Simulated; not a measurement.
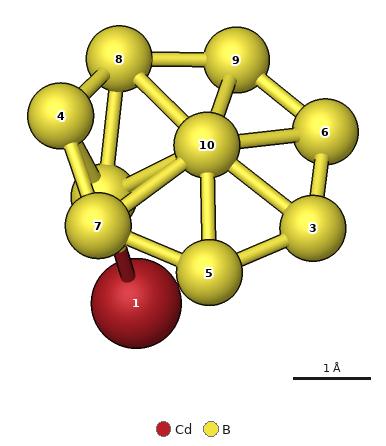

The input geometry (ball-and-stick view, seen at a tilt; atoms are numbered from 1 in the order of the input). Sticks mark near contacts. Bond lengths as drawn: B–B 1.57 to 1.88 Å and B–Cd 2.31 Å.

## Single-point calculation of CdB$_{9}$ (charge +1)

- system: CdB$_{9}$, charge +1, multiplicity 3
- method: UKS PBE-D4/def2-TZVP

The geometry comes from this level: PBE-D4/def2-SVP.

Input
```yaml
crystal:
  periodic: [false, false, false]
  atoms:
    - {symbol: Cd, position_ang: [-1.092092, 1.795667, -2.074091]}
    - {symbol: B, position_ang: [-0.870101, 0.797965, 0.001349]}
    - {symbol: B, position_ang: [0.796375, -1.466651, -1.045287]}
    - {symbol: B, position_ang: [-0.878731, 0.207909, 1.660095]}
    - {symbol: B, position_ang: [-0.697874, -1.600773, -0.543685]}
    - {symbol: B, position_ang: [1.837184, -0.371691, -0.626442]}
    - {symbol: B, position_ang: [-1.445386, -0.810494, 0.589809]}
    - {symbol: B, position_ang: [0.357272, 1.127558, 1.294653]}
    - {symbol: B, position_ang: [1.594431, 0.830749, 0.370352]}
    - {symbol: B, position_ang: [0.398931, -0.510229, 0.373227]}
basis:
  gaussian: {orbitals: def2-TZVP, initial_orbitals: start.molden}
total_charge: 1
magnetization: {spin_polarized: true, initial_magnetization: 2}
hamiltonian: {xc: pbe, dispersion: d4}
scf: {omitted_lower_state_checks: [starts]}
output: {orbitals: {seedname: orbitals}}
```

Launch command:
```bash
dft run in.yaml --threads 6 --pin off --events-out ev --progress --plain --max-ram 7833MiB
```

Output
```
Functional definition: PBE
  name "PBE"
  cite "Perdew, Burke & Ernzerhof, Phys. Rev. Lett. 77, 3865 (1996) doi:10.1103/PhysRevLett.77.3865"
  parent pbe
  parameter kappa = 0.804
  parameter beta = 0.06672455060314922
  exchange = pbe_x(kappa = kappa, mu = beta*pi^2/3)
  correlation = pbe_c(beta = beta)
these checks for a lower state are left out or cut short: starts
1890 factors; their error is unknown
mean field evaluation 1: about -10628.4224 eV, gradient 6.6e0 eV
mean field evaluation 2: about -10628.5971 eV, gradient 2.4e-1 eV
mean field evaluation 4: about -10628.5737 eV, gradient 2.0e-2 eV
mean field evaluation 8: about -10628.5737 eV, gradient 2.6e-5 eV
mean field evaluation 16: about -10628.5737 eV, gradient 1.1e-5 eV
mean field -10628.57374786 eV, -390.5928809277 hartree, gradient 6.4e-6 eV, S^2 2.015988; 0 other end points of the search recorded, 0 dependent functions left out
reference -10628.57380156 eV, -390.5928829011 hartree; 33, 31 occupied and 286, 288 virtual orbitals, 1890 factors
Total energy: -10629.08176245 eV, -390.6115501195 hartree
Checks for a lower state left out: starts
```

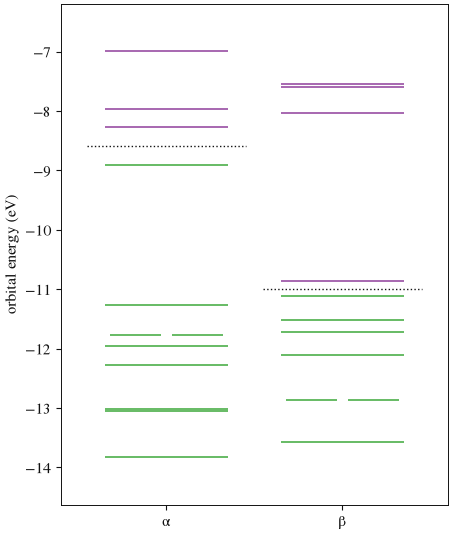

Orbital energies near the frontier for α and β spins; the dotted line parts filled from empty levels, and levels within 0.02 eV of each other stand side by side. α: highest filled −8.92 eV, lowest empty −8.27 eV, 0.65 eV apart; β: highest filled −11.11 eV, lowest empty −10.87 eV, 0.24 eV apart.

Summary

- outcome: converged
- total energy: −10629.0818 eV
- mean-field energy: −10628.5738 eV
- dispersion energy: −0.5080 eV
- ⟨S²⟩: 2.016
- SCF solution under orbital rotations: stable
- HOMO (either spin): −8.92 eV
- LUMO (either spin): −10.87 eV
- hardware: 6 threads of AMD EPYC, 180 GiB of memory available, shared host
- wall time: 20 s (CPU time 92 s)
- peak memory: 0.76 GiB
